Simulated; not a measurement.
**TaNH+ (quintet): correlated methods under varied settings**

Aim: run TaNH+ (quintet) at one geometry under a spread of methods and options, and see what each costs and gives.

Program: an electronic-structure code, Gaussian basis. Level of theory: the settings change from run to run. These are calculated values, not measurements.

18 further runs of the same task are left out: 2 for a known fault of the program, 6 that didn't finish, 10 set aside as unsound or not needed. Runs told in other sessions of the task aren't counted.

**1. The geometry**

The geometry is a PBE0/def2-TZVP stationary point (not a proven minimum) of the parent state, kept for this charge and spin. No spin-orbit coupling is included. Elements past krypton take def2 core potentials.

3 atoms, charge 1, spin multiplicity 5.

Atoms are counted from 1 here; the program's logs count them from 0.

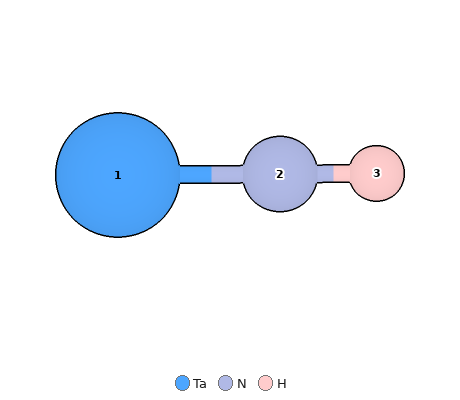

The geometry (tantalum blue, nitrogen light blue, hydrogen pink); atoms are numbered from 1 in the order of the file.

**2. HF (ROHF)/def2-mTZVP**

in.yaml reads:

```yaml
crystal:
  periodic: [false, false, false]
  atoms:
    - {symbol: Ta, position_ang: [0.000000, 0.000000, 1.477728]}
    - {symbol: N, position_ang: [0.000000, 0.000000, -0.230873]}
    - {symbol: H, position_ang: [0.000000, 0.000000, -1.246855]}
basis:
  gaussian: {orbitals: def2-mTZVP}
total_charge: 1
magnetization: {spin_polarized: false, initial_magnetization: 4}
hamiltonian: {xc: hf}
output: {forces: true, orbitals: {seedname: orbitals}}
```

Launch:

```bash
> dft run in.yaml --threads 1 --pin off --events-out ev --progress --plain --max-ram 2393MiB
```

What it wrote:

```text
Functional definition: HF
  name "HF"
  cite "Fock, Z. Phys. 61, 126 (1930) doi:10.1007/BF01340294"
  parent pbe
  exchange = exact_x
  correlation = 0
625 factors; integrals over basis functions are off by at most 9.5e-4 eV
mean field evaluation 1: about -3017.5655 eV, gradient 4.5e1 eV
mean field evaluation 2: about -3017.5761 eV, gradient 4.5e1 eV
mean field evaluation 4: about -3021.8361 eV, gradient 4.1e0 eV
mean field evaluation 8: about -3021.9091 eV, gradient 1.2e-1 eV
mean field evaluation 16: about -2981.6202 eV, gradient 1.1e3 eV
mean field evaluation 32: about -3021.9088 eV, gradient 1.0e-1 eV
mean field evaluation 64: about -3019.1709 eV, gradient 1.1e1 eV
mean field evaluation 96: about -3020.9202 eV, gradient 8.4e-1 eV
mean field evaluation 128: about -3020.9260 eV, gradient 1.6e-3 eV
mean field evaluation 160: about -3013.0187 eV, gradient 1.0e1 eV
mean field -3021.90927194 eV, -111.0531174201 hartree, gradient 2.3e-5 eV, S^2 6.000000; 2 other end points of the search recorded, 0 dependent functions left out
the calculation of the forces begins
reference -3021.90927194 eV, -111.0531174201 hartree; 12, 8 occupied and 46, 50 virtual orbitals, 625 factors
Total energy: -3021.90927194 eV, -111.0531174201 hartree
Atom 0 at     0.000000     0.000000     1.477728 Å, force     0.000000    -0.000000     9.612881 eV/Å
Atom 1 at     0.000000     0.000000    -0.230873 Å, force    -0.000000     0.000000   -10.065022 eV/Å
Atom 2 at     0.000000     0.000000    -1.246855 Å, force     0.000000    -0.000000     0.452141 eV/Å
Dipole moment:     0.000000    -0.000000     0.153094 e Å
```

It took 1.9 s on 1 thread of Arm Neoverse V1, shared host.

**3. HF (ROHF)/def2-SVP**

Edit in.yaml of step 2 so:

```diff
@@ -7,6 +7,6 @@
 basis:
-  gaussian: {orbitals: def2-mTZVP}
+  gaussian: {orbitals: def2-SVP}
 total_charge: 1
 magnetization: {spin_polarized: false, initial_magnetization: 4}
-hamiltonian: {xc: hf}
-output: {forces: true, orbitals: {seedname: orbitals}}
+hamiltonian: {xc: hf, pseudopotentials: {relativity: none}}
+output: {orbitals: {seedname: orbitals}}
```

Launched as before.

What it wrote:

```text
Functional definition: HF
  name "HF"
  cite "Fock, Z. Phys. 61, 126 (1930) doi:10.1007/BF01340294"
  parent pbe
  exchange = exact_x
  correlation = 0
512 factors; integrals over basis functions are off by at most 8.8e-4 eV
mean field evaluation 1: about -3016.5342 eV, gradient 4.1e1 eV
mean field evaluation 2: about -3016.5422 eV, gradient 4.1e1 eV
mean field evaluation 4: about -3020.4653 eV, gradient 3.4e0 eV
mean field evaluation 8: about -3020.5243 eV, gradient 9.6e-2 eV
mean field evaluation 16: about -2965.9225 eV, gradient 9.9e2 eV
mean field evaluation 32: about -3016.7367 eV, gradient 1.3e1 eV
mean field evaluation 64: about -3018.9377 eV, gradient 4.1e0 eV
mean field evaluation 96: about -3020.4584 eV, gradient 7.4e-1 eV
mean field -3020.52444066 eV, -111.0022258094 hartree, gradient 1.8e-5 eV, S^2 6.000000; 1 other end points of the search recorded, 0 dependent functions left out
reference -3020.52444066 eV, -111.0022258094 hartree; 12, 8 occupied and 39, 43 virtual orbitals, 512 factors
Total energy: -3020.52444066 eV, -111.0022258094 hartree
```

Run time: 0.93 s. Hardware: 1 thread of Arm Neoverse V1, shared host.

**4. CCSD(T) on UHF/def2-SVP**

Edit in.yaml of step 3 so:

```diff
@@ -9,4 +9,4 @@
 total_charge: 1
-magnetization: {spin_polarized: false, initial_magnetization: 4}
-hamiltonian: {xc: hf, pseudopotentials: {relativity: none}}
-output: {orbitals: {seedname: orbitals}}
+magnetization: {spin_polarized: true, initial_magnetization: 4}
+correlation: {method: ccsd_t, electrons: all}
+scf: {lower_state_search: off}
```

Same command.

What it wrote, shortened:

```text
Functional definition: HF
  name "HF"
  cite "Fock, Z. Phys. 61, 126 (1930) doi:10.1007/BF01340294"
  parent pbe
[...]
512 factors; integrals over basis functions are off by at most 8.8e-4 eV
[...]
mean field -3020.70068512 eV, -111.0087026736 hartree, gradient 7.5e-6 eV, S^2 6.009455; 0 other end points of the search recorded, 0 dependent functions left out
reference -3020.70068512 eV, -111.0087026736 hartree; 12, 8 occupied and 39, 43 virtual orbitals, 512 factors
second order -8.52556771 eV of doubles, -0.00000000 eV of singles
cycle   1  -8.59963839 eV  change   -7.4e-2 eV  update   9.0e-2
[...]
cycle  11  -8.91042335 eV  change   -1.5e-5 eV  update   1.8e-5
perturbative correction -0.29012752 eV, -0.0106619897 hartree
Total energy: -3029.90123599 eV, -111.3468166817 hartree
Checks for a lower state left out: stability, starts, cluster_reference, orbital_swaps, neighbouring_geometries, increment
```

Run time: 2.6 s. Hardware: 1 thread of Arm Neoverse V1, shared host.

From the report: ⟨S²⟩ of the determinant 6.009 (pure quintet: 6.00); correlation -9.2006 eV; T1 0.017; largest double amplitude 0.06.

**5. BCCD(T) on ROHF/def2-SVP**

Edit in.yaml of step 4 so:

```diff
@@ -9,4 +9,4 @@
 total_charge: 1
-magnetization: {spin_polarized: true, initial_magnetization: 4}
-correlation: {method: ccsd_t, electrons: all}
-scf: {lower_state_search: off}
+magnetization: {spin_polarized: false, initial_magnetization: 4}
+hamiltonian: {pseudopotentials: {relativity: scalar}}
+correlation: {method: bccd_t, electrons: outside_noble_gas, diis_vectors: 2}
```

The command is unchanged.

What it wrote, shortened:

```text
Functional definition: HF
  name "HF"
  cite "Fock, Z. Phys. 61, 126 (1930) doi:10.1007/BF01340294"
  parent pbe
[...]
512 factors; integrals over basis functions are off by at most 8.8e-4 eV
[...]
mean field -3021.27391276 eV, -111.0297684010 hartree, gradient 2.7e-6 eV, S^2 6.000000; 12 other end points of the search recorded, 0 dependent functions left out
[...]
determinant -3021.27391276 eV, -111.0297684010 hartree, with singles and doubles -3026.95503524 eV, -111.2385458014 hartree
determinant -3020.18511974 eV, -110.9897559953 hartree, with singles and doubles -3025.76513656 eV, -111.1948178314 hartree
determinant -3020.16460827 eV, -110.9890022127 hartree, with singles and doubles -3025.75804919 eV, -111.1945573752 hartree
determinant -3019.79855048 eV, -110.9755498372 hartree, with singles and doubles -3025.32974891 eV, -111.1788176304 hartree
determinant -3019.77096130 eV, -110.9745359535 hartree, with singles and doubles -3025.29511435 eV, -111.1775448338 hartree
determinant -3019.00089593 eV, -110.9462365730 hartree, with singles and doubles -3024.55970483 eV, -111.1505190322 hartree
determinant -3018.86643257 eV, -110.9412951357 hartree, with singles and doubles -3024.35973754 eV, -111.1431703701 hartree
determinant -3018.84749350 eV, -110.9405991379 hartree, with singles and doubles -3024.34470272 eV, -111.1426178504 hartree
5 core orbitals not correlated: weight in the atoms' cores, before any rotation towards them, 0.974 or more for the frozen orbitals, at most 0.016 for the correlated occupied ones
reference -3021.27391276 eV, -111.0297684010 hartree; 7, 3 occupied and 39, 43 virtual orbitals, 512 factors
second order -5.14909544 eV of doubles, -0.05631625 eV of singles
cycle   1  -5.65659955 eV  change    2.5e-2 eV  update   1.4e-2
[...]
cycle  13  -5.66061750 eV  change    1.5e-6 eV  update   3.1e-6
perturbative correction -0.22305789 eV, -0.0081972262 hartree
Total energy: -3027.15758815 eV, -111.2459894835 hartree
Relativity: scalar
```

It took 8 s on 1 thread of Arm Neoverse V1, shared host.

From the report: correlation -5.8837 eV; largest double amplitude 0.06.

**6. CCSD(T)/def2-SVP**

in.yaml reads:

```yaml
crystal:
  periodic: [false, false, false]
  atoms:
    - {symbol: Ta, position_ang: [0.000000, 0.000000, 1.477728]}
    - {symbol: N, position_ang: [0.000000, 0.000000, -0.230873]}
    - {symbol: H, position_ang: [0.000000, 0.000000, -1.246855]}
basis:
  gaussian: {orbitals: def2-SVP}
total_charge: 1
magnetization: {spin_polarized: true, initial_magnetization: 4}
hamiltonian: {xc: {name: PBE0}}
correlation: {method: ccsd_t, electrons: outside_noble_gas}
scf: {lower_state_search: off}
```

The command is unchanged.

What it wrote, shortened:

```text
Functional definition: PBE0
  name "PBE0"
  cite "Adamo & Barone, J. Chem. Phys. 110, 6158 (1999) doi:10.1063/1.478522"
  cite "Perdew, Burke & Ernzerhof, Phys. Rev. Lett. 77, 3865 (1996) doi:10.1103/PhysRevLett.77.3865"
  parent pbe
[...]
512 factors; integrals over basis functions are off by at most 8.8e-4 eV
[...]
mean field -3041.69501219 eV, -111.7802299631 hartree, gradient 2.2e-6 eV, S^2 6.004756; 0 other end points of the search recorded, 0 dependent functions left out
5 core orbitals not correlated: weight in the atoms' cores, before any rotation towards them, 0.971 or more for the frozen orbitals, at most 0.019 for the correlated occupied ones
reference -3020.36084722 eV, -110.9962138613 hartree; 7, 3 occupied and 39, 43 virtual orbitals, 512 factors
second order -5.49660980 eV of doubles, -0.23545579 eV of singles
cycle   1  -5.57453060 eV  change    1.4e-1 eV  update   9.6e-2
[...]
cycle  12  -5.85159831 eV  change    9.8e-6 eV  update   8.7e-6
perturbative correction -0.23455293 eV, -0.0086196612 hartree
Total energy: -3026.44699846 eV, -111.2198757939 hartree
Checks for a lower state left out: stability, starts, cluster_reference, orbital_swaps, neighbouring_geometries, increment
```

It took 2.7 s on 1 thread of Arm Neoverse V1, shared host.

From the report: ⟨S²⟩ of the determinant 6.005 (pure quintet: 6.00); correlation -6.0862 eV; T1 0.011; largest double amplitude 0.06. The orbitals are Kohn-Sham ones, so correlation energy and T1 don't compare with those on Hartree-Fock orbitals.

**7. CCSD(T) on UHF/def2-SVP**

Edit in.yaml of step 6 so:

```diff
@@ -10,4 +10,3 @@
 magnetization: {spin_polarized: true, initial_magnetization: 4}
-hamiltonian: {xc: {name: PBE0}}
 correlation: {method: ccsd_t, electrons: outside_noble_gas}
-scf: {lower_state_search: off}
+accuracy: high
```

Same command.

What it wrote, shortened:

```text
Functional definition: HF
  name "HF"
  cite "Fock, Z. Phys. 61, 126 (1930) doi:10.1007/BF01340294"
  parent pbe
[...]
1016 factors; integrals over basis functions are off by at most 3.0e-9 eV
[...]
mean field -3020.70077289 eV, -111.0087058991 hartree, gradient 2.0e-8 eV, S^2 6.009455; 14 other end points of the search recorded, 0 dependent functions left out
determinant -3020.70077289 eV, -111.0087058991 hartree, with singles and doubles -3026.28958523 eV, -111.2140909645 hartree
determinant -3019.62691438 eV, -110.9692423269 hartree, with singles and doubles -3025.10126364 eV, -111.1704209517 hartree
determinant -3019.61072711 eV, -110.9686474558 hartree, with singles and doubles -3025.09444947 eV, -111.1701705352 hartree
determinant -3019.23862580 eV, -110.9549729847 hartree, with singles and doubles -3024.65965033 eV, -111.1541919616 hartree
determinant -3019.20617941 eV, -110.9537806018 hartree, with singles and doubles -3024.62364727 eV, -111.1528688738 hartree
determinant -3018.43027593 eV, -110.9252666749 hartree, with singles and doubles -3023.88051380 eV, -111.1255592222 hartree
determinant -3018.27594836 eV, -110.9195952414 hartree, with singles and doubles -3023.68103052 eV, -111.1182283469 hartree
determinant -3018.25613334 eV, -110.9188670529 hartree, with singles and doubles -3023.66532701 eV, -111.1176512536 hartree
5 core orbitals not correlated: weight in the atoms' cores, before any rotation towards them, 0.974 or more for the frozen orbitals, at most 0.016 for the correlated occupied ones
reference -3020.70077289 eV, -111.0087058991 hartree; 7, 3 occupied and 39, 43 virtual orbitals, 1016 factors
second order -5.10527239 eV of doubles, -0.00000000 eV of singles
cycle   1  -5.59024685 eV  change   -1.4e-3 eV  update   1.6e-3
[...]
cycle  23  -5.59175703 eV  change   4.6e-10 eV  update  4.3e-10
perturbative correction -0.19666535 eV, -0.0072273184 hartree
Total energy: -3026.48919527 eV, -111.2214264981 hartree
```

Wall time 14 s (1 thread of Arm Neoverse V1, shared host).

From the report: ⟨S²⟩ of the determinant 6.009 (pure quintet: 6.00); correlation -5.7884 eV; T1 0.022; largest double amplitude 0.06.

**8. CCSD(T) on ROHF/def2-SVP**

Edit in.yaml of step 7 so:

```diff
@@ -9,4 +9,4 @@
 total_charge: 1
-magnetization: {spin_polarized: true, initial_magnetization: 4}
-correlation: {method: ccsd_t, electrons: outside_noble_gas}
-accuracy: high
+magnetization: {spin_polarized: false, initial_magnetization: 4}
+correlation: {method: ccsd_t, electrons: valence}
+output: {forces: true}
```

Launched as before.

What it wrote, shortened:

```text
Functional definition: HF
  name "HF"
  cite "Fock, Z. Phys. 61, 126 (1930) doi:10.1007/BF01340294"
  parent pbe
[...]
512 factors; integrals over basis functions are off by at most 8.8e-4 eV
[...]
mean field -3020.52444066 eV, -111.0022258094 hartree, gradient 2.7e-6 eV, S^2 6.000000; 12 other end points of the search recorded, 0 dependent functions left out
[...]
determinant -3020.52444066 eV, -111.0022258094 hartree, with singles and doubles -3029.54379814 eV, -111.3336810832 hartree
determinant -3019.43621332 eV, -110.9622341920 hartree, with singles and doubles -3028.31701486 eV, -111.2885976293 hartree
determinant -3019.41571575 eV, -110.9614809204 hartree, with singles and doubles -3028.31178977 eV, -111.2884056105 hartree
determinant -3019.05009981 eV, -110.9480447823 hartree, with singles and doubles -3027.87912083 eV, -111.2725053202 hartree
[...]
1 core orbitals not correlated: weight in the atoms' cores, before any rotation towards them, 1.000 or more for the frozen orbitals, at most 0.000 for the correlated occupied ones
reference -3020.52444066 eV, -111.0022258094 hartree; 11, 7 occupied and 39, 43 virtual orbitals, 512 factors
second order -8.53975954 eV of doubles, -0.12956627 eV of singles
cycle   1  -9.02075313 eV  change   -1.4e-3 eV  update   1.2e-3
[...]
cycle  12  -9.02146991 eV  change    1.8e-7 eV  update   2.4e-7
perturbative correction -0.29224433 eV, -0.0107397809 hartree
[...]
Total energy: -3029.83815490 eV, -111.3444984947 hartree
Atom 0 at     0.000000     0.000000     1.477728 Å, force    -0.000000     0.000000     9.565125 eV/Å
Atom 1 at     0.000000     0.000000    -0.230873 Å, force    -0.000000     0.000000    -8.974739 eV/Å
Atom 2 at     0.000000     0.000000    -1.246855 Å, force    -0.000000    -0.000000    -0.590386 eV/Å
Dipole moment:    -0.000000    -0.000000    -0.039800 e Å
```

Run time: 25 s. Hardware: 1 thread of Arm Neoverse V1, shared host.

From the report: correlation -9.3137 eV; T1 0.020; largest double amplitude 0.06.

**9. The runs in one table**

| level | correlated | functions | energy (eV) | time |
| --- | --- | --- | --- | --- |
| HF (ROHF)/def2-mTZVP |  | 58 | -3021.9093 | 1.9 s |
| HF (ROHF)/def2-SVP |  | 51 | -3020.5244 | 0.93 s |
| CCSD(T) on UHF/def2-SVP | all | 51 | -3029.9012 | 2.6 s |
| BCCD(T) on ROHF/def2-SVP (relativity set) | outside noble gas | 51 | -3027.1576 | 8 s |
| CCSD(T)/def2-SVP (on PBE0 orbitals) | outside noble gas | 51 | -3026.4470 | 2.7 s |
| CCSD(T) on UHF/def2-SVP | outside noble gas | 51 | -3026.4892 | 14 s |
| CCSD(T) on ROHF/def2-SVP | valence | 51 | -3029.8382 | 25 s |

**10. Summary of results**

| quantity | value |
| --- | --- |
| runs | 7 |
| quickest | HF (ROHF)/def2-SVP, 0.93 s |
| slowest | CCSD(T) on ROHF/def2-SVP, 25 s |

What this shows: Total energies in different bases, with other cores or another treatment of relativity can't be set against each other. CCSD(T) on ROHF/def2-SVP took 27 times as long as HF (ROHF)/def2-SVP; the jobs differ in more than the method.
